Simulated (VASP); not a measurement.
# Density of states of Bi₂Pd₃Se₂

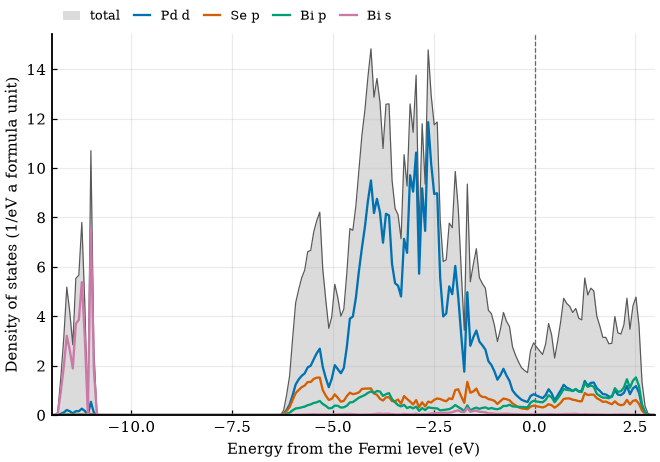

Bi₂Pd₃Se₂, monoclinic, space group C2/m (No. 12), with a = 11.844 Å, b = 8.474 Å, c = 8.446 Å and β = 134.2°. Computed with optB86b-vdW in VASP (5 × 5 × 5 k-points). Zero is the Fermi level.

At the Fermi level there are 2.9 states per eV and formula unit. By $\gamma = \pi^2 k_B^2 N(E_F)/3$ this means an electronic heat capacity of 6.9 mJ/(mol K²) times the temperature, before electron–phonon coupling raises it. From about −6.2 eV up to zero the filled states follow one another without a break and hold 44 electrons a formula unit; taken together they are mostly Pd d (about 60 %). The next group, from −11.8 to −10.9 eV, holds 4 electrons: mostly Bi s (about 65 %). The run's other 24 electrons a formula unit lie deeper. The curves by orbital and the shares of the total count only what lies inside spheres round the atoms; the rest lies between them. Spin–orbit coupling is left out; with Bi in the crystal it would split and shift some of these bands.

Measured cost: 6.5 min on 8 MPI ranks of Intel Xeon 6975P-C (Granite Rapids), shared host (VASP, SCF and DOS, optB86b-vdW, Bi2Pd3Se2, 14 atoms, k-mesh 5×5×5, cutoff 400 eV).
